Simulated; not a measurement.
# Phonon branches of KCl

Sylvite (KCl, space group Fm3̄m, No. 225), with a = 6.077 Å. Frequencies computed with LDA from displaced atoms in supercells that cover a 6 × 6 × 6 mesh of wavevectors (a plane-wave cutoff of 420 eV and 6 × 6 × 6 k-points for the unit cell), at the computed lattice constants. The density of states is smoothed a little.

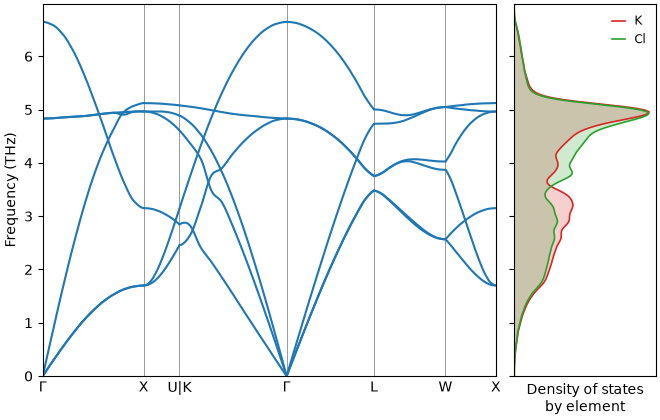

The primitive cell holds two atoms, which makes six branches: three acoustic ones and three optical ones. The highest frequency on these lines is 6.65 THz, at Γ. The density of states peaks near 4.92 THz; half of all modes lie below 4.05 THz. Along Γ–X, for example, the two lowest branches coincide: they are the transverse acoustic pair, which reaches 1.70 THz at X. The slopes of the acoustic branches next to Γ give speeds of sound towards X of 1.7 km/s for the two transverse waves and 5.1 km/s for the longitudinal one. The LO–TO splitting is included. It puts the highest mode at Γ, approached from X, at 6.65 THz; without it all modes there would lie at 4.83 THz or below.

Run time: 21 min on 8 threads of Arm Neoverse V1, shared host (finite-displacement phonons and thermal conductivity, LDA, KCl, 2 atoms in the unit cell, k-mesh 6×6×6, cutoff 420 eV, q-mesh 6×6×6, third-order supercell 3×3×3, dense mesh 17×17×17).
